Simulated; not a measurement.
**Run report: TiO2, geometry relaxation (part 1 of 2)**

System: TiO2 (P-1, 9 atoms in the cell).
Method: DFT r2SCAN+U, scalar-relativistic, plane waves, PAW, Ueff = 4 eV on Ti d, no spin polarisation.

The structure derives from a Materials Project entry. It belongs to a series of runs on one base structure; here: uniaxial strain along c, a, b and atoms relaxed: -2.0 %.

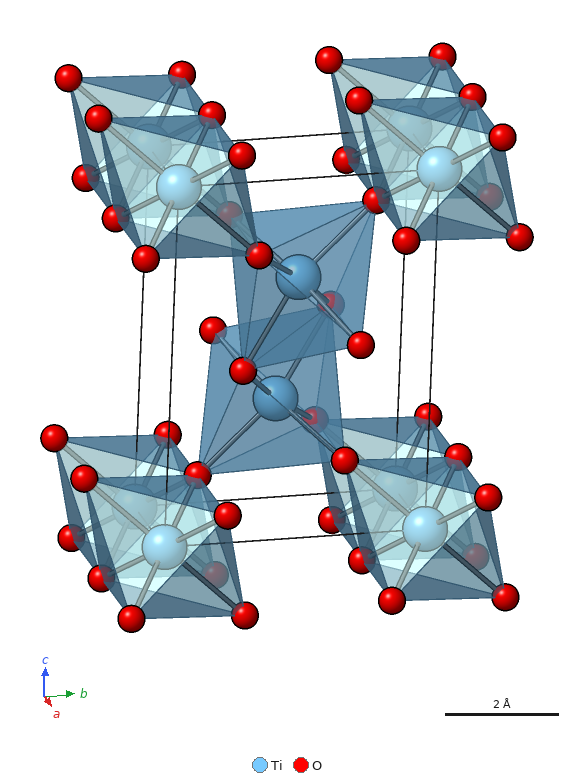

Figure 1. The starting structure (polyhedral view of the cell of the calculation, seen slightly off an axis; polyhedra are completed across the faces of the cell). An atom can appear more than once, as a periodic image.

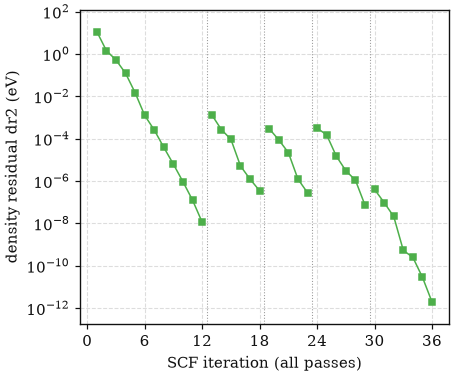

Figure 2. Convergence of the self-consistent field: density residual dr2 against the SCF iteration. The dotted lines part the SCF passes of the relaxation: geometry steps, rejected trials and re-solves on a re-selected basis. The 5 passes take 5 to 12 iterations each, 36 in all.

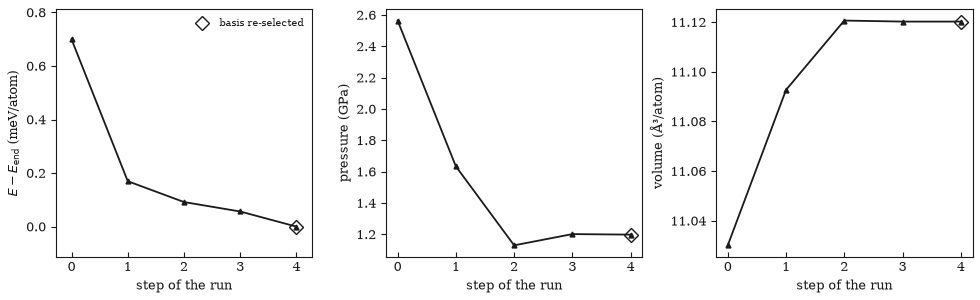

Figure 3. Progress of the relaxation, step by step (the first geometry is step 0 here and step 1 in the log).

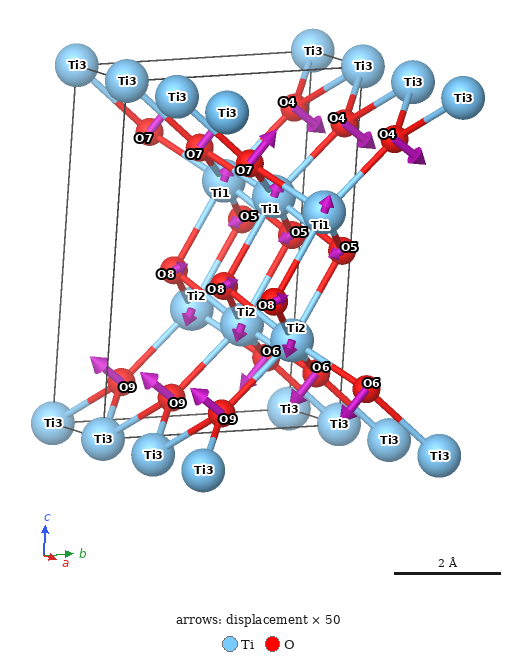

Figure 4. The starting structure with the displacements (without the part carried along by the change of the cell) as pink arrows, magnified 50 times (ball-and-stick view of the cell of the calculation, repeated 3 × 1 × 1, seen slightly off an axis). After 3 geometry steps the energy has fallen by 0.6 meV per atom. The largest force component goes from 0.13 to 0.0078 eV/Å. Pressure: 2.56 GPa at the start and 1.20 GPa at the end. The largest moves relative to the cell, 0.017 Å, are those of O4 and O9. Largest moves by element: O 0.017 Å, Ti 0.007 Å. Cell: a 3.012 → 3.007 Å (−0.2 %), b 4.725 → 4.772 Å (+1.0 %), c stays at 7.123 Å. Volume +0.8 %. Among the contacts that change: Ti3–O6 1.962 → 1.971 Å, Ti1–O4 1.953 → 1.960 Å, Ti1–O5 1.955 → 1.960 Å. The space group stays P-1 (No. 2). A last SCF at the same geometry on a re-selected plane-wave basis shifts the energy by −0.1 meV per atom. (Atoms are counted from 1 in the order of the input.)

The input that produced these results follows, with the program's output.

**Input file**
```yaml
crystal:
  lattice:
    - [3.0121472266, -0.0005258147, -0.0150189177]
    - [-0.0005252053, 4.7251895101, -0.0206457564]
    - [1.4698890808, 0.2112744406, 6.9664730545]
  atoms:
    - { symbol: Ti, position: [0.6617621111, 0.5159698293, 0.6860437296] }
    - { symbol: Ti, position: [0.3455381089, 0.4847828395, 0.3153636015] }
    - { symbol: Ti, position: [0.00365011, 0.0003763344, 0.0007036656] }
    - { symbol: O, position: [0.5663562524, 0.8154131424, 0.8737528249] }
    - { symbol: O, position: [0.228009208, 0.6976810162, 0.5516740794] }
    - { symbol: O, position: [0.9056694545, 0.6928664948, 0.195085139] }
    - { symbol: O, position: [0.1016307655, 0.307886174, 0.8063221922] }
    - { symbol: O, position: [0.779291012, 0.3030716526, 0.4497332518] }
    - { symbol: O, position: [0.4409439676, 0.1853395264, 0.1276545063] }
basis:
  ecutwfc: 500
kpoints:
  mp_grid: { grid: [8, 6, 8] }
hamiltonian:
  xc: r2scan
  hubbard: { sites: [{ species: Ti, l: d, u_eff: 4.0 }] }
scf:
  occupations: { method: gaussian, width: 0.02 }
output:
  forces: true
  stress: true
  eigenvalues: true
relax:
  adjacent_minimum: "off"
  f_tol: 0.008
  max_steps: 40
  cell: { stress_tol: 0.015, fix: [c, angles] }
```

Launched with:
```bash
dft run input.yaml --threads 2 --pin off --max-ram 5120MiB --backend cpu --events-out ev --progress --plain --runs-dir out
```

**Log**
```
Ti: projections on atomic orbitals take those of the free atom [Ne] 3s2 3p6 3d2 4s2, of charge +0.00 (hamiltonian.pseudopotentials.projection_atoms); the dataset's partial waves leave at most 4.1e-7 of an orbital's norm unspanned inside its sphere
O: projections on atomic orbitals take those of the free atom [He] 2s2 2p4, of charge +0.00 (hamiltonian.pseudopotentials.projection_atoms); the dataset's partial waves leave at most 1.9e-8 of an orbital's norm unspanned inside its sphere
Engine: dft, x86_64-unknown-linux-gnu
Pseudopotentials: kind: paw
Pseudopotential: Ti, paw, valence charge 12, recommended cutoff 500 eV (meta_gga), Ti.paw
Pseudopotential: O, paw, valence charge 6, recommended cutoff 500 eV (meta_gga), O.paw
Functional definition: r2SCAN
  parameter k0 = 0.174
  parameter k1 = 0.065
  parameter a1 = 4.9479
  exchange = r2scan_x(k0 = k0, k1 = k1, a1 = a1)
  correlation = r2scan_c
Crystal: 9 atoms, lattice volume = 99.271 Å³
Basis set: ecut = 500 eV, 2539 PW (Γ), exchange–correlation on 96×144×216 points (64 copies of the dense FFT grid, shifted against one another)
Bands: 45, of which v1, the nominal top of the filled ones, is band 36 counted from 1 (35 counted from 0)
Symmetry: 2 space group operations
Space group: P-1 (ITA 2), of the structure as read, at distance tolerance 4.6e-5 Å
k-points: 196 of 384
Non-local potential: Ti, projectors of the file, l = 0: 3, l = 1: 2, l = 2: 3, l = 3: 1
Non-local potential: O, projectors of the file, l = 0: 2, l = 1: 2, l = 2: 1
PAW form: soft (Blöchl's): semilocal exchange-correlation on the pseudo side does not see the compensation charge
PAW frozen core: Ti, regenerated for the run's functional (the file was generated under x = pbe(κ = 0.804, μ = 0.2195149727645171), c = pbe(β = 0.06672455060314922))
PAW frozen core: O, regenerated for the run's functional (the file was generated under x = pbe(κ = 0.804, μ = 0.2195149727645171), c = pbe(β = 0.06672455060314922))
PAW one-centre angular grid: Ti, 590 points (default); XC on 160 Gauss nodes
PAW one-centre angular grid: O, 302 points (default); XC on 160 Gauss nodes
Initial density: superposition of atomic densities (chi_scale 0.1, normalization cell, long waves of neutral atoms under a Hubbard term (reshape's long-wave potential 0.06 eV rms, cloud 2.26 Å wide))
Initial wavefunctions: pseudopotential atomic-orbital guess
Functional: x = r2scan, c = r2scan; τ floored in thin density (d = 2e-4 eV/Å³)
SCF iter   1: F=—  HF=-10929.869971 eV  |F-HF|=—  |Δ(HF+E_count)|=         —  Δρ=1.04e-1  dr2=1.15e1  dr2_τ=1.61e0  ethr=3.10e-3  ⟨swp⟩=5.9  Hψ=33969  notcnv=0
preconditioner: auto → Resta (q_TF=auto, 2.586 Å⁻¹)  ε∞=6.0  [insulator: Δε(μ)=4.308 eV  Ē_g=11.515 eV  σ=0.020 eV  W_gap=1.00  n_scr=30 (ndim 8)  ℏωp=25.8 eV  f_vac=0.007  D(μ)=0.00/eV (n_scr^D=0)  ε∞_Penn≈6.0]
SCF iter   2: F=—  HF=-10928.645080 eV  |F-HF|=—  |Δ(HF+E_count)|=    1.22e0  Δρ=4.98e-2  dr2=1.45e0  dr2_τ=5.62e-1  ethr=3.10e-3  ⟨swp⟩=3.0  Hψ=19540  notcnv=0  defer=371
SCF iter   3: F=—  HF=-10928.812921 eV  |F-HF|=—  |Δ(HF+E_count)|=   1.68e-1  Δρ=2.55e-2  dr2=5.26e-1  dr2_τ=2.83e-2  ethr=2.02e-3  ⟨swp⟩=2.6  Hψ=13549  notcnv=0  defer=371
SCF iter   4: F=—  HF=-10928.910702 eV  |F-HF|=—  |Δ(HF+E_count)|=   9.78e-2  Δρ=1.14e-2  dr2=1.24e-1  dr2_τ=7.64e-3  ethr=7.31e-4  ⟨swp⟩=2.9  Hψ=13877  notcnv=0  defer=371
SCF iter   5: F=—  HF=-10928.916434 eV  |F-HF|=—  |Δ(HF+E_count)|=   5.73e-3  Δρ=3.33e-3  dr2=1.49e-2  dr2_τ=1.04e-3  ethr=1.73e-4  ⟨swp⟩=3.3  Hψ=15535  notcnv=0  defer=355
SCF iter   6: F=—  HF=-10928.915514 eV  |F-HF|=—  |Δ(HF+E_count)|=   9.19e-4  Δρ=8.62e-4  dr2=1.27e-3  dr2_τ=8.23e-5  ethr=2.06e-5  ⟨swp⟩=2.8  Hψ=15003  notcnv=0  defer=354
SCF iter   7: F=—  HF=-10928.915741 eV  |F-HF|=—  |Δ(HF+E_count)|=   2.26e-4  Δρ=4.84e-4  dr2=2.58e-4  dr2_τ=1.63e-5  ethr=1.76e-6  ⟨swp⟩=2.1  Hψ=13297  notcnv=0  defer=356
SCF iter   8: F=—  HF=-10928.915738 eV  |F-HF|=—  |Δ(HF+E_count)|=   2.37e-6  Δρ=1.74e-4  dr2=3.89e-5  dr2_τ=3.07e-6  ethr=3.58e-7  ⟨swp⟩=2.0  Hψ=15211  notcnv=0  defer=356
SCF iter   9: F=—  HF=-10928.915736 eV  |F-HF|=—  |Δ(HF+E_count)|=   2.54e-6  Δρ=7.10e-5  dr2=6.25e-6  dr2_τ=3.45e-7  ethr=5.40e-8  ⟨swp⟩=2.0  Hψ=11876  notcnv=0  defer=356
SCF iter  10: F=—  HF=-10928.915736 eV  |F-HF|=—  |Δ(HF+E_count)|=   4.07e-8  Δρ=3.26e-5  dr2=9.27e-7  dr2_τ=1.11e-7  ethr=8.68e-9  ⟨swp⟩=2.0  Hψ=12150  notcnv=0  defer=356
SCF iter  11: F=—  HF=-10928.915736 eV  |F-HF|=—  |Δ(HF+E_count)|=   1.27e-7  Δρ=1.09e-5  dr2=1.25e-7  dr2_τ=1.60e-8  ethr=1.29e-9  ⟨swp⟩=2.0  Hψ=13030  notcnv=0  defer=356
SCF iter  12: F=-10928.915736 eV  HF=-10928.915736 eV  |F-HF|=6.46e-10  |Δ(HF+E_count)|=  8.00e-10  Δρ=3.02e-6  dr2=1.15e-8  dr2_τ=4.22e-10  ethr=1.39e-10  ⟨swp⟩=11.0  Hψ=32955  notcnv=0
SCF 1 converged in 12 iterations: F = -10928.915736 eV  dr2 = 1.15e-8
  greatest PAW one-centre occupation: 1.000 electrons in one spin orbital (limit 2), on the Ti atom at site 2 (counted from 0), in its partial waves of l = 0
relax step   1: F+E_penalty+E_count = -10928.91573575 eV  Δ(F+E_penalty+E_count) = +0.000e0 eV  max|allowed force component| = 1.289e-1 eV/Å  Δτ_max = 0.0000 Å  P = +2.564 GPa  Ω = 99.271 Å³  fix = [c, alpha, beta, gamma]  reactions: c +5.388 GPa; alpha -0.401, beta -0.419, gamma +0.123 GPa/rad  (12 SCF iters, dr2 threshold 1.00e-7 eV, accepted)
Crystal: 9 atoms, lattice volume = 99.834 Å³
Basis set: ecut = 500 eV, 2551 PW (Γ), exchange–correlation on 96×144×216 points (64 copies of the dense FFT grid, shifted against one another)
Initial density: handed on by an earlier stage of this run
Initial wavefunctions: those handed on with the density
iter 1 solved again at ethr=1.92e-6 eV; its pass at ethr=3.10e-3 eV (dr2=1.38e-3 eV) is discarded
SCF iter   1: F=—  HF=-10928.914966 eV  |F-HF|=—  |Δ(HF+E_count)|=         —  Δρ=1.44e-3  dr2=1.36e-3  dr2_τ=1.61e-2  ethr=1.92e-6  ⟨swp⟩=2.0  Hψ=51116  notcnv=0
preconditioner: auto → Resta (q_TF=auto, 2.584 Å⁻¹)  ε∞=7.0  [insulator: Δε(μ)=3.173 eV  Ē_g=10.505 eV  σ=0.020 eV  W_gap=1.00  n_scr=30 (ndim 8)  ℏωp=25.7 eV  f_vac=0.080  D(μ)=0.00/eV (n_scr^D=0)  ε∞_Penn≈7.0]
SCF iter   2: F=—  HF=-10928.920426 eV  |F-HF|=—  |Δ(HF+E_count)|=   5.46e-3  Δρ=6.82e-4  dr2=2.73e-4  dr2_τ=5.87e-5  ethr=1.89e-6  ⟨swp⟩=2.0  Hψ=16588  notcnv=0
SCF iter   3: F=—  HF=-10928.920477 eV  |F-HF|=—  |Δ(HF+E_count)|=   5.08e-5  Δρ=3.62e-4  dr2=9.42e-5  dr2_τ=8.38e-6  ethr=3.79e-7  ⟨swp⟩=2.0  Hψ=12343  notcnv=0
SCF iter   4: F=—  HF=-10928.920505 eV  |F-HF|=—  |Δ(HF+E_count)|=   2.77e-5  Δρ=6.93e-5  dr2=5.19e-6  dr2_τ=4.39e-7  ethr=1.31e-7  ⟨swp⟩=2.1  Hψ=12721  notcnv=0
SCF iter   5: F=—  HF=-10928.920507 eV  |F-HF|=—  |Δ(HF+E_count)|=   2.24e-6  Δρ=3.27e-5  dr2=1.24e-6  dr2_τ=1.21e-7  ethr=1.25e-9  ⟨swp⟩=6.2  Hψ=37946  notcnv=0
SCF iter   6: F=-10928.920507 eV  HF=-10928.920507 eV  |F-HF|=2.08e-7  |Δ(HF+E_count)|=   9.41e-8  Δρ=1.93e-5  dr2=3.51e-7  dr2_τ=4.33e-8  ethr=1.25e-9  ⟨swp⟩=5.9  Hψ=34506  notcnv=0
SCF 2 converged in 6 iterations: F = -10928.920507 eV  dr2 = 3.51e-7
relax step   2: F+E_penalty+E_count = -10928.92050679 eV  Δ(F+E_penalty+E_count) = -4.771e-3 eV  max|allowed force component| = 5.253e-2 eV/Å  Δτ_max = 0.0068 Å  P = +1.634 GPa  Ω = 99.834 Å³  energy of the carried Pulay correction = -3.565e-4 eV  fix = [c, alpha, beta, gamma]  reactions: c +4.157 GPa; alpha -0.448, beta -0.546, gamma +0.147 GPa/rad  (6 SCF iters, dr2 threshold 9.00e-7 eV, accepted)
Crystal: 9 atoms, lattice volume = 100.086 Å³
Basis set: ecut = 500 eV, 2557 PW (Γ), exchange–correlation on 96×144×216 points (64 copies of the dense FFT grid, shifted against one another)
iter 1 solved again at ethr=4.24e-7 eV; its pass at ethr=3.10e-3 eV (dr2=3.06e-4 eV) is discarded
SCF iter   1: F=—  HF=-10928.920554 eV  |F-HF|=—  |Δ(HF+E_count)|=         —  Δρ=6.30e-4  dr2=2.99e-4  dr2_τ=5.16e-3  ethr=4.24e-7  ⟨swp⟩=2.0  Hψ=45301  notcnv=0
preconditioner: auto → Resta (q_TF=auto, 2.583 Å⁻¹)  ε∞=7.0  [insulator: Δε(μ)=3.174 eV  Ē_g=10.496 eV  σ=0.020 eV  W_gap=1.00  n_scr=30 (ndim 8)  ℏωp=25.7 eV  f_vac=0.080  D(μ)=0.00/eV (n_scr^D=0)  ε∞_Penn≈7.0]
SCF iter   2: F=—  HF=-10928.921210 eV  |F-HF|=—  |Δ(HF+E_count)|=   6.56e-4  Δρ=3.19e-4  dr2=8.84e-5  dr2_τ=9.04e-6  ethr=4.15e-7  ⟨swp⟩=2.0  Hψ=13559  notcnv=0
SCF iter   3: F=—  HF=-10928.921206 eV  |F-HF|=—  |Δ(HF+E_count)|=   4.20e-6  Δρ=1.53e-4  dr2=2.22e-5  dr2_τ=1.93e-6  ethr=1.23e-7  ⟨swp⟩=3.0  Hψ=14081  notcnv=0
SCF iter   4: F=—  HF=-10928.921207 eV  |F-HF|=—  |Δ(HF+E_count)|=   1.16e-6  Δρ=4.02e-5  dr2=1.25e-6  dr2_τ=1.13e-7  ethr=3.09e-8  ⟨swp⟩=2.0  Hψ=13499  notcnv=0
SCF iter   5: F=-10928.921208 eV  HF=-10928.921208 eV  |F-HF|=8.42e-8  |Δ(HF+E_count)|=   8.97e-7  Δρ=1.63e-5  dr2=2.83e-7  dr2_τ=2.93e-8  ethr=5.90e-10  ⟨swp⟩=5.9  Hψ=34980  notcnv=0
SCF 3 converged in 5 iterations: F = -10928.921208 eV  dr2 = 2.83e-7
relax step   3: F+E_penalty+E_count = -10928.92120789 eV  Δ(F+E_penalty+E_count) = -7.011e-4 eV  max|allowed force component| = 2.261e-2 eV/Å  Δτ_max = 0.0057 Å  P = +1.130 GPa  Ω = 100.086 Å³  energy of the carried Pulay correction = -5.149e-4 eV  fix = [c, alpha, beta, gamma]  reactions: c +3.665 GPa; alpha -0.433, beta -0.567, gamma +0.106 GPa/rad  (5 SCF iters, dr2 threshold 4.25e-7 eV, accepted)
Crystal: 9 atoms, lattice volume = 100.082 Å³
Basis set: ecut = 500 eV, 2555 PW (Γ), exchange–correlation on 96×144×216 points (64 copies of the dense FFT grid, shifted against one another)
iter 1 solved again at ethr=4.00e-7 eV; its pass at ethr=3.10e-3 eV (dr2=2.88e-4 eV) is discarded
```

Timing: the r2SCAN+U cell relaxation behind this (9 atoms in its input) took 4.5 min of wall time on 2 threads of virtual AMD Turin (Zen 5), with a peak memory of 2 GiB. The host was shared, so the time is rough. The program was a development build.
